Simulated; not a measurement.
# Relaxation around W on the Si site in SiC

W on the Si site in SiC, a crystal with space group P6₃mc: charge state −1, in a supercell of 108 atoms whose total spin moment was set to 1 μB. The atoms were relaxed with r²SCAN.

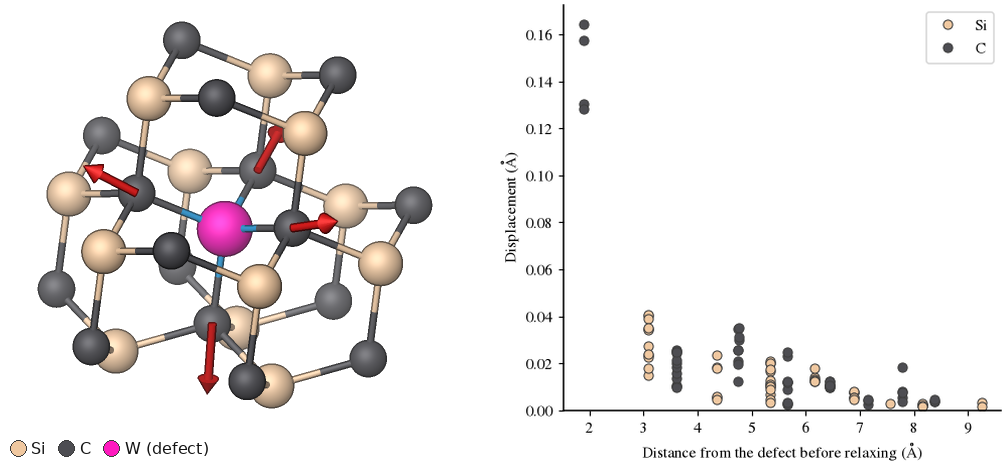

Left: the surroundings of the defect before relaxing, with arrows 9 times as long as the displacements. Right: how far each other atom moves.

The nearest neighbours of the W atom are four C. Their distance from it grows from 1.89 to 2.03 Å on average. The largest displacement of another atom is 0.16 Å; beyond 4.6 Å, half the shortest distance between a defect and its periodic image, no atom moves by more than 0.04 Å.

Cost of the run (relaxation of atoms, r2SCAN, spin-polarised, Si53WC54, 108 atoms, charge -1, k-mesh 1×1×1, cutoff 500 eV): 8.7 min of wall time on 4 threads of Arm Neoverse V1, shared host.
